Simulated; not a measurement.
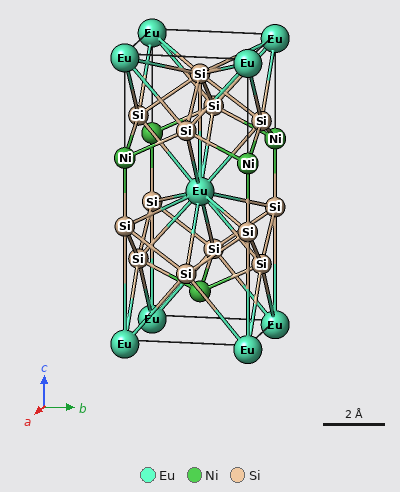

Figure 1. The structure as given in the input (ball-and-stick view of the cell 2 times as large as that of the calculation, set on its symmetry axes, seen at an oblique angle). An atom can appear more than once, as a periodic image.

**EuNiSi₃: single-point calculation**

- system: EuNiSi₃ (I4mm, 5 atoms in the cell)
- method: DFT PBEsol, scalar-relativistic, plane waves, PAW, spin-polarised

The structure derives from a Materials Project entry. Figures and captions count atoms from 1; the log counts them from 0 in places.

The input:
```yaml
crystal:
  lattice:
    - [-2.0715799, 2.0715799, 4.8036237]
    - [2.0715799, -2.0715799, 4.8036237]
    - [2.0715799, 2.0715799, -4.8036237]
  atoms:
    - { symbol: Eu, position: [0.98565035, 0.98565035, 0.0], spin: 7.0 }
    - { symbol: Ni, position: [0.63595466, 0.63595466, 0.0], spin: 0.8 }
    - { symbol: Si, position: [0.74090589, 0.24090589, 0.5] }
    - { symbol: Si, position: [0.24090589, 0.74090589, 0.5] }
    - { symbol: Si, position: [0.39658321, 0.39658321, 0.0] }
basis:
  ecutwfc: 420
kpoints:
  mp_grid: { grid: [6, 6, 6] }
hamiltonian:
  xc: pbesol
scf:
  occupations: { method: gaussian, width: 0.1 }
  lower_state_search: "off"
output:
  forces: true
  stress: true
  eigenvalues: true
  populations: true
  hubbard: { sites: [{ species: Eu, l: f }] }
magnetization:
  spin_polarized: true
```

Run on 8 threads of Arm Neoverse V1, 24 GiB of memory available, shared host.

Launch command:
```bash
dft run input.yaml --threads 8 --pin off --max-ram 14336MiB --backend cpu --events-out ev --progress --plain --runs-dir out
```

Output:
```
Eu: projections on atomic orbitals take those of the free atom [Kr 4d10] 4f7 5s2 5p6 5d0 6s2, of charge +0.00 (hamiltonian.pseudopotentials.projection_atoms); the dataset's partial waves leave at most 1.0e-3 of an orbital's norm unspanned inside its sphere
Engine: dft, aarch64-unknown-linux-gnu
Pseudopotentials: kind: paw
Pseudopotential: Eu, paw, valence charge 17, recommended cutoff 420 eV (normal), Eu.paw
Pseudopotential: Ni, paw, valence charge 18, recommended cutoff 420 eV (normal), Ni.paw
Pseudopotential: Si, paw, valence charge 4, recommended cutoff 420 eV (normal), Si.paw
Functional definition: PBEsol
  exchange = pbesol_x
  correlation = pbesol_c
Crystal: 5 atoms, lattice volume = 82.458 Å³
Basis set: ecut = 420 eV, 1637 PW (Γ), exchange–correlation on 80×80×80 points (8 copies of the dense FFT grid, shifted against one another)
Bands: 33, of which v1, the nominal top of the filled ones, is band 24 counted from 1 (23 counted from 0)
Symmetry: 8 space group operations
Space group: I4mm (ITA 107), of the structure as read, at distance tolerance 4.4e-5 Å
Magnetic group: BNS 107.227 (UNI 887), of the structure as read, at distance tolerance 4.4e-5 Å
k-points: 30 of 216 (time reversal used)
Non-local potential: Eu, projectors of the file, l = 0: 3, l = 1: 2, l = 2: 2, l = 3: 3
Non-local potential: Ni, projectors of the file, l = 0: 3, l = 1: 2, l = 2: 3, l = 3: 1
Non-local potential: Si, projectors of the file, l = 0: 2, l = 1: 2, l = 2: 2
PAW form: soft (Blöchl's): semilocal exchange-correlation on the pseudo side does not see the compensation charge
PAW frozen core: Eu, regenerated for the run's functional, and the local potential with it (the file was generated under x = pbe(κ = 0.804, μ = 0.2195149727645171), c = pbe(β = 0.06672455060314922))
PAW frozen core: Ni, regenerated for the run's functional, and the local potential with it (the file was generated under x = pbe(κ = 0.804, μ = 0.2195149727645171), c = pbe(β = 0.06672455060314922))
PAW frozen core: Si, regenerated for the run's functional, and the local potential with it (the file was generated under x = pbe(κ = 0.804, μ = 0.2195149727645171), c = pbe(β = 0.06672455060314922))
PAW one-centre angular grid: Eu, 590 points (default); XC on 64 Gauss nodes
PAW one-centre angular grid: Ni, 590 points (default); XC on 64 Gauss nodes
PAW one-centre angular grid: Si, 110 points (default); XC on 64 Gauss nodes
Initial density: superposition of atomic densities (chi_scale 0.1, normalization cell)
Starting moments: Σ|m| = 7.8 μB on 2 of 5 sites
Initial wavefunctions: pseudopotential atomic-orbital guess
Functional: x = pbesol(κ = 0.804, μ = 0.12345679012345678), c = pbesol(β = 0.046)
SCF iter   1: F=—  HF=-16335.703034 eV  |F-HF|=—  |Δ(HF+E_count)|=         —  Δρ=1.97e-1 (↑1.97e-1 ↓1.82e-1)  dr2=6.07e0  dr2_m=2.61e1  M=6.997 μB ∫|m|=7.266 μB  β_m=0.30  ethr=3.10e-3  ⟨swp⟩=6.4  Hψ=8734  notcnv=0
preconditioner: auto → Kerker (q_TF=auto, 2.484 Å⁻¹)  [metal: Δε(μ)=0.027 eV  Ē_g=8.770 eV  σ=0.100 eV  W_gap=0.15  n_scr=22 (ndim 8)  ℏωp=24.9 eV  f_vac=0.000  D(μ)=1.88/eV (n_scr^D=10)]
spin=Collinear: Kerker preconditioning applied to the charge; magnetization (m = ρ↑ − ρ↓) channel mixes plain (no charge-response kernel on spin).
SCF iter   2: F=—  HF=-16336.499582 eV  |F-HF|=—  |Δ(HF+E_count)|=   7.97e-1  Δρ=1.31e-1 (↑1.31e-1 ↓1.21e-1)  dr2=1.09e0  dr2_m=1.16e1  M=6.856 μB ∫|m|=7.139 μB  β_m=0.30  ethr=3.10e-3  ⟨swp⟩=3.5  Hψ=4293  notcnv=0  defer=89
SCF iter   3: F=—  HF=-16336.956418 eV  |F-HF|=—  |Δ(HF+E_count)|=   4.57e-1  Δρ=8.99e-2 (↑8.98e-2 ↓8.99e-2)  dr2=1.27e0  dr2_m=5.93e0  M=6.765 μB ∫|m|=7.066 μB  β_m=0.30  ethr=2.33e-3  ⟨swp⟩=2.1  Hψ=3610  notcnv=0  defer=87
SCF iter   4: F=—  HF=-16337.031151 eV  |F-HF|=—  |Δ(HF+E_count)|=   7.47e-2  Δρ=6.78e-2 (↑6.78e-2 ↓6.11e-2)  dr2=1.77e-1  dr2_m=3.08e0  M=6.798 μB ∫|m|=7.074 μB  β_m=0.30  ethr=2.33e-3  ⟨swp⟩=2.9  Hψ=3349  notcnv=0  defer=85
SCF iter   5: F=—  HF=-16337.178752 eV  |F-HF|=—  |Δ(HF+E_count)|=   1.48e-1  Δρ=4.41e-2 (↑4.00e-2 ↓4.41e-2)  dr2=7.64e-2  dr2_m=1.32e0  M=6.724 μB ∫|m|=6.979 μB  β_m=0.30  ethr=3.78e-4  ⟨swp⟩=2.9  Hψ=3741  notcnv=0  defer=92
SCF iter   6: F=—  HF=-16337.266074 eV  |F-HF|=—  |Δ(HF+E_count)|=   8.73e-2  Δρ=4.16e-2 (↑4.16e-2 ↓3.12e-2)  dr2=9.68e-2  dr2_m=9.99e-1  M=6.796 μB ∫|m|=7.062 μB  β_m=0.30  ethr=1.62e-4  ⟨swp⟩=2.7  Hψ=3063  notcnv=0  defer=92
SCF iter   7: F=—  HF=-16337.301552 eV  |F-HF|=—  |Δ(HF+E_count)|=   3.55e-2  Δρ=2.28e-2 (↑2.06e-2 ↓2.28e-2)  dr2=6.88e-3  dr2_m=3.55e-1  M=6.710 μB ∫|m|=6.956 μB  β_m=0.30  ethr=1.62e-4  ⟨swp⟩=2.6  Hψ=3442  notcnv=0  defer=96
SCF iter   8: F=—  HF=-16337.321712 eV  |F-HF|=—  |Δ(HF+E_count)|=   2.02e-2  Δρ=1.72e-2 (↑1.72e-2 ↓1.66e-2)  dr2=3.47e-3  dr2_m=2.14e-1  M=6.718 μB ∫|m|=6.964 μB  β_m=0.30  ethr=1.46e-5  ⟨swp⟩=2.0  Hψ=3401  notcnv=0  defer=96
SCF iter   9: F=—  HF=-16337.333491 eV  |F-HF|=—  |Δ(HF+E_count)|=   1.18e-2  Δρ=1.19e-2 (↑1.00e-2 ↓1.19e-2)  dr2=3.87e-3  dr2_m=9.09e-2  M=6.699 μB ∫|m|=6.933 μB  β_m=0.30  ethr=7.39e-6  ⟨swp⟩=2.3  Hψ=3205  notcnv=0  defer=94
SCF iter  10: F=—  HF=-16337.338440 eV  |F-HF|=—  |Δ(HF+E_count)|=   4.95e-3  Δρ=9.09e-3 (↑9.09e-3 ↓8.64e-3)  dr2=6.41e-4  dr2_m=5.92e-2  M=6.706 μB ∫|m|=6.941 μB  β_m=0.30  ethr=7.39e-6  ⟨swp⟩=1.5  Hψ=2110  notcnv=0  defer=94
SCF iter  11: F=—  HF=-16337.341369 eV  |F-HF|=—  |Δ(HF+E_count)|=   2.93e-3  Δρ=6.30e-3 (↑6.30e-3 ↓6.14e-3)  dr2=3.29e-5  dr2_m=2.92e-2  M=6.701 μB ∫|m|=6.930 μB  β_m=0.30  ethr=1.36e-6  ⟨swp⟩=2.0  Hψ=2933  notcnv=0  defer=94
SCF iter  12: F=—  HF=-16337.342895 eV  |F-HF|=—  |Δ(HF+E_count)|=   1.53e-3  Δρ=4.73e-3 (↑4.73e-3 ↓4.37e-3)  dr2=1.09e-4  dr2_m=1.56e-2  M=6.699 μB ∫|m|=6.925 μB  β_m=0.30  ethr=6.99e-8  ⟨swp⟩=2.2  Hψ=3208  notcnv=0  defer=94
Mixer restart at iter 12: flushing history
spin-set hold released at iteration 12 (site moments contracting): the magnetisation degrees of freedom join the quasi-Newton model from the next iteration; the mixer history was flushed
SCF iter  13: F=—  HF=-16337.343717 eV  |F-HF|=—  |Δ(HF+E_count)|=   8.22e-4  Δρ=3.23e-3 (↑3.10e-3 ↓3.23e-3)  dr2=2.42e-5  dr2_m=7.56e-3  M=6.696 μB ∫|m|=6.918 μB  β_m=0.62  ethr=6.99e-8  ⟨swp⟩=2.0  Hψ=3057  notcnv=0  defer=94
SCF iter  14: F=—  HF=-16337.346059 eV  |F-HF|=—  |Δ(HF+E_count)|=   2.34e-3  Δρ=4.31e-3 (↑4.31e-3 ↓1.27e-3)  dr2=1.86e-2  dr2_m=2.92e-3  M=6.708 μB ∫|m|=6.938 μB  β_m=0.41  ethr=5.14e-8  ⟨swp⟩=3.1  Hψ=4134  notcnv=0  defer=94
SCF iter  15: F=—  HF=-16337.344696 eV  |F-HF|=—  |Δ(HF+E_count)|=   1.36e-3  Δρ=5.90e-4 (↑5.90e-4 ↓4.67e-4)  dr2=2.20e-4  dr2_m=1.65e-4  M=6.690 μB ∫|m|=6.909 μB  β_m=0.70  ethr=5.14e-8  ⟨swp⟩=3.1  Hψ=4538  notcnv=0  defer=94
SCF iter  16: F=—  HF=-16337.344719 eV  |F-HF|=—  |Δ(HF+E_count)|=   2.36e-5  Δρ=4.96e-4 (↑2.53e-4 ↓4.96e-4)  dr2=2.89e-4  dr2_m=3.19e-5  M=6.690 μB ∫|m|=6.911 μB  β_m=0.82  ethr=5.14e-8  ⟨swp⟩=2.1  Hψ=3384  notcnv=0  defer=94
SCF iter  17: F=—  HF=-16337.344781 eV  |F-HF|=—  |Δ(HF+E_count)|=   6.16e-5  Δρ=8.90e-4 (↑8.90e-4 ↓2.71e-4)  dr2=7.11e-4  dr2_m=1.33e-4  M=6.688 μB ∫|m|=6.907 μB  β_m=0.57  ethr=5.14e-8  ⟨swp⟩=2.2  Hψ=3318  notcnv=0  defer=94  recentre
SCF iter  18: F=—  HF=-16337.344702 eV  |F-HF|=—  |Δ(HF+E_count)|=   7.91e-5  Δρ=5.17e-5 (↑5.17e-5 ↓1.70e-5)  dr2=2.37e-6  dr2_m=5.45e-7  M=6.691 μB ∫|m|=6.913 μB  β_m=0.78  ethr=5.14e-8  ⟨swp⟩=2.0  Hψ=3302  notcnv=0  defer=94
SCF iter  19: F=—  HF=-16337.344702 eV  |F-HF|=—  |Δ(HF+E_count)|=   5.97e-8  Δρ=4.60e-5 (↑4.60e-5 ↓4.46e-6)  dr2=2.05e-6  dr2_m=3.63e-7  M=6.691 μB ∫|m|=6.913 μB  β_m=0.89  ethr=5.05e-9  ⟨swp⟩=1.0  Hψ=1897  notcnv=0  defer=94
iter 20 met the thresholds in force, and the SCF goes on: an eigenvalue changes by 1.11 meV, over its tolerance of 0.50 meV (output.eigenvalues, Limitations)
SCF iter  20: F=-16337.344702 eV  HF=-16337.344702 eV  |F-HF|=2.83e-8  |Δ(HF+E_count)|=   1.36e-7  Δρ=3.40e-6 (↑3.40e-6 ↓3.17e-6)  dr2=2.77e-8  dr2_m=8.68e-11  M=6.691 μB ∫|m|=6.913 μB  β_m=0.79  ethr=2.13e-10  ⟨swp⟩=10.9  Hψ=9200  notcnv=0
SCF iter  21: F=-16337.344702 eV  HF=-16337.344702 eV  |F-HF|=4.37e-11  |Δ(HF+E_count)|=  1.82e-12  Δρ=3.90e-7 (↑3.77e-7 ↓3.90e-7)  dr2=2.17e-10  dr2_m=8.93e-11  M=6.691 μB ∫|m|=6.913 μB  ethr=5.89e-11  ⟨swp⟩=2.2  Hψ=5670  notcnv=0
SCF 1 converged in 21 iterations: F = -16337.344702 eV  dr2 = 2.17e-10
  greatest PAW one-centre occupation: 1.001 electrons in one spin orbital (limit 2), on the Ni atom at site 1 (counted from 0), in its partial waves of l = 1
```

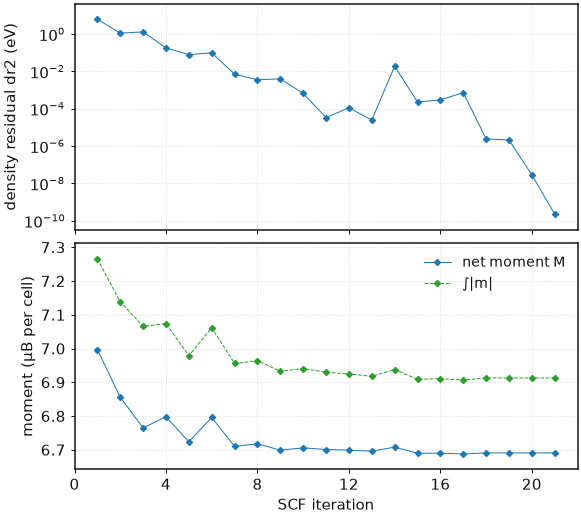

Figure 2. Convergence of the self-consistent field: density residual dr2 and magnetic moment against the SCF iteration. The residual falls unevenly and jumps up by a factor of two or more 3 times on the way down. The net moment goes from 7.0 to 6.7 μB per cell.

```
SCF converged after 21 iterations
an eigenvalue changed by more than its tolerance at an iteration that met the thresholds in force, so the SCF went on 1 time: the last check found none over its tolerance
Magnetization: 6.6912 μB (26.8456 up, 20.1544 down)
Absolute magnetization: 6.9153 μB (∫|ρ↑−ρ↓|, with the PAW one-centre terms)
Spin contamination: 0.1417 ħ² per cell (⟨S²⟩ above its minimum at these occupations)
Per-site moments (μB) at R_I (Å): [(6.59355717758271, 1.258976221890463), (-0.01667264439396046, 0.9486265555167763), (-0.016651154999275754, 0.9503714351626019), (-0.016651154999275608, 0.9503714351626019), (-0.017246626191085204, 0.9486265555167763)]
Free energy (F): -16337.344702 eV
Harris-Foulkes:  -16337.344702 eV  (|F-HF|=4.37e-11)
Internal energy: -16337.336668 eV  (E = F + TS)
E sigma→0 (E₀):  -16337.340685 eV
Entropy (-TS):   -0.008034 eV (-1.607 meV/atom)
Fermi energy:    12.570252 eV
--- Per-component energies (eV) ---
  E_band       = -295.541471
  E_kinetic    = 768.699257
  E_local      = -6970.830342  (includes V_loc(G=0)·N_el)
  E_nonlocal   = 1171.522597
  E_hartree    = 2969.874356
  E_xc         = -432.547958
  E_vxc        = -462.720972  (∫ρ·V_xc dr)
  E_paw        = -9369.745798  (= ΣΔE_a)
  E_vpaw       = -741.960427  (= ΣTr[D̂ρ^β])
  E_aug_tail   = 0.000509  (compensation charges beyond the density's cutoff)
  E_ewald      = -4475.188090
  E_core_change = 0.878802  (= ΣΔE_core)
  E_smearing   = -0.008034  (= −TS)
  E_closure    = 0.000000  (closes the sum)
  Σ components = -16337.344702   (vs F -16337.344702, Δ=0.00e0)
--- Forces (eV/Å), atoms counted from 1 ---
  atom   1  Eu     0.00000000    -0.00000000    -0.05009944
  atom   2  Ni     0.00000000    -0.00000000     0.04565057
  atom   3  Si     0.00000000    -0.00000000    -0.12714964
  atom   4  Si    -0.00000000     0.00000000    -0.12714964
  atom   5  Si    -0.00000000     0.00000000     0.25874945
  max |Σ_I F_I| component: 1.30e-6 eV/Å
--- Stress (GPa, compression-positive) ---
       -4.267469       0.000000      -0.000000
        0.000000      -4.267469       0.000000
       -0.000000       0.000000      -4.112782
  P = ⅓ Tr σ = -4.2159 GPa (-42.159 kbar)
--- Band table (eV; the first three rows and the last of 60) ---
  k-point 0 ↑: bands = ["-90.8301", "-51.3788", "-51.3788", "-51.3638", "-28.4844", "-7.3347", "-7.1945", "-7.1945", "0.4299", "6.2231", "7.2382", "7.9166", "7.9166", "8.3129", "9.7048", "10.0241", "10.1084", "10.7259", "10.7259", "11.8154", "11.8154", "12.1665", "12.1665", "12.1745", "12.2456", "12.2744", "13.0071", "13.2112", "13.2164", "13.2164", "15.4072", "17.1630", "17.1630"]
  k-point 1 ↑: bands = ["-90.8301", "-51.3788", "-51.3788", "-51.3638", "-28.4815", "-7.3249", "-7.2470", "-7.2336", "0.9290", "5.7844", "6.0721", "7.5032", "8.7122", "8.9004", "9.7837", "9.9876", "10.2425", "10.6479", "10.9193", "11.0036", "11.8119", "12.1467", "12.1602", "12.1815", "12.1855", "12.2604", "12.3158", "12.7594", "13.9882", "14.9790", "14.9930", "16.3025", "17.0616"]
  k-point 2 ↑: bands = ["-90.8301", "-51.3789", "-51.3789", "-51.3637", "-28.4758", "-7.3322", "-7.3107", "-7.3040", "2.2429", "4.5887", "5.3857", "7.1768", "8.4590", "9.1223", "9.2161", "9.9076", "10.2952", "10.3008", "10.3790", "10.7221", "12.1174", "12.1217", "12.1387", "12.1538", "12.1849", "12.2115", "12.2463", "13.9425", "15.0800", "15.3726", "16.4764", "16.8995", "17.0470"]
  k-point 29 ↓: bands = ["-90.8413", "-51.3888", "-51.3888", "-51.3779", "-25.5340", "-5.3096", "-5.0186", "-5.0186", "1.3587", "4.3163", "6.8465", "8.3075", "8.3075", "8.9765", "10.0664", "10.2370", "10.2370", "10.5884", "11.9362", "13.6788", "13.7420", "13.7420", "14.6969", "15.2306", "15.6733", "15.8535", "15.8535", "15.9201", "16.1458", "16.1458", "16.8920", "16.9320", "16.9320"]
--- Löwdin populations: 5 sites ---
  site symbol       q [e]    m [muB]
     0     Eu     17.3376     6.8240
     1     Ni     17.4407    -0.0157
     2     Si      3.9567    -0.0338
     3     Si      3.9567    -0.0338
     4     Si      3.9518    -0.0526
  spilling = 0.007586 (of n_electrons = 47.000000)
--- Occupation matrices: 1 shell (Löwdin-built; ε = 2.00e-2, provisional) ---
  Eu0 f_4F: site group C4v (4mm)
  Eu0 f_4F up     Tr n = 6.6982  λ = 0.944 0.948 0.948 0.952 0.956 0.975 0.975  [7× z3 0.14 E(0.57)]
  Eu0 f_4F dn     Tr n = 0.0591  λ = 0.005 0.005 0.009 0.010 0.010 0.010 0.012  [7× z3 0.14 E(0.57)]
  Tr n, λ and their labels are of the run-group-symmetrised matrices; stabiliser: 8 of 16 elements of G0×{1,Θ} (closed), max defect 2.6e-15 at τ = 4.2e-3
```

File populations.tsv:
```
# site	symbol	l	j	q_up	q_dn
# orbitals = lowdin
# n_electrons = 47.000000
# spilling = 0.007586
# projection_atom_Eu: [Kr 4d10] 4f7 5s2 5p6 5d0 6s2
0	Eu	0_5S	-	0.966662	0.971571
0	Eu	0_6S	-	0.209640	0.191285
0	Eu	1_5P	-	2.986536	2.979698
0	Eu	2_5D	-	1.219775	1.055106
0	Eu	3_4F	-	6.698173	0.059135
1	Ni	0_3S	-	0.992296	0.992197
1	Ni	0_4S	-	0.263298	0.268566
1	Ni	1_3P	-	2.996945	2.997043
1	Ni	2_3D	-	4.459974	4.470428
2	Si	0_3S	-	0.634859	0.651856
2	Si	1_3P	-	1.326559	1.343399
3	Si	0_3S	-	0.634859	0.651856
3	Si	1_3P	-	1.326559	1.343399
4	Si	0_3S	-	0.604351	0.614173
4	Si	1_3P	-	1.345227	1.388055
```

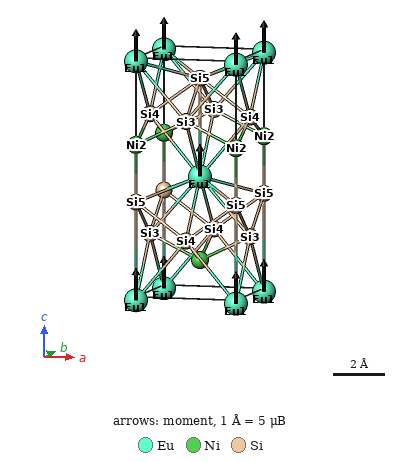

Figure 3. Magnetic moments of the sites as black arrows (ball-and-stick view of the cell 2 times as large as that of the calculation, set on its symmetry axes, seen slightly off an axis; atoms are numbered from 1 in the order of the input); small moments hardly show. The run is collinear, so the axis drawn is arbitrary. Site moments: Eu1 (6.59 μB). They are counted near the atoms and needn't add up to the moment of the cell.

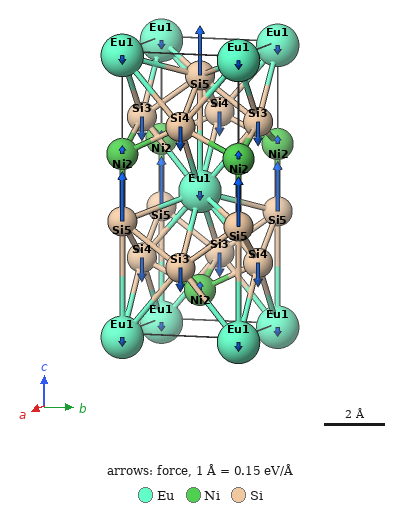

Figure 4. Forces on the atoms as blue arrows (ball-and-stick view of the cell 2 times as large as that of the calculation, set on its symmetry axes, seen slightly off an axis; atoms are numbered from 1 in the order of the input). The largest act on Si5 (0.26 eV/Å); Si3, Si4 (0.13 eV/Å). The geometry is not a stationary point of this energy.

Results in brief:

- outcome: converged
- space group (tolerance 0.01 Å): I4mm (107)
- electrons treated: 47
- free energy: −16337.3447 eV
- Fermi energy: 12.570 eV
- gap on the k-point mesh: none (metallic)
- net moment of the cell: 6.69 μB
- integrated absolute moment: 6.92 μB
- pressure: −4.22 GPa
- largest force (length of the vector): 0.259 eV/Å
- wall time: 6.6 s (CPU time 48 s)
- peak memory: 0.57 GiB

Notes:

The electronic state found may not be the lowest one.
